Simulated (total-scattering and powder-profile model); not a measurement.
# Reading crystallite size from peak widths: FeBO₃

FeBO₃ (space group C2, No. 5), a = 4.998 Å, b = 8.650 Å, c = 5.463 Å and β = 90.5° (computed by DFT). The lines were simulated for X-rays of 0.3542 Å with everything equal but the crystallites: large ones, ones of 100 nm and 20 nm, and ones with a microstrain of 0.4 %. The left panel shows the shape that the simulation gives one line, without its neighbours; the right one shows the widths of all lines.

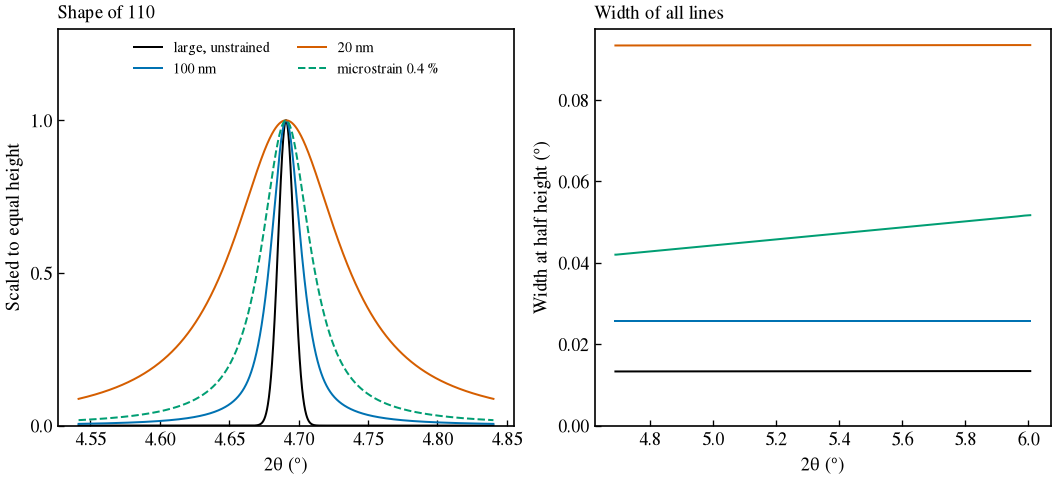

(110) at 4.7° is 0.013° wide for large, unstrained crystallites, which is the instrument's share, and 0.093° for crystallites of 20 nm. Scherrer's formula D = 0.9λ/(β cos θ), with the difference of 0.080° as β, gives 23 nm against the 20 nm put in; the two widths don't simply add, since the instrument's part is Gaussian and that of the size Lorentzian. Microstrain, a spread of the lattice constants, broadens lines by 4ε tan θ and so acts most at high angles, while the size broadens them by 1/cos θ, nearly evenly at low angles. That difference tells the two apart. The structure is taken as given: this run doesn't tell whether it is the form that the compound takes at room conditions.
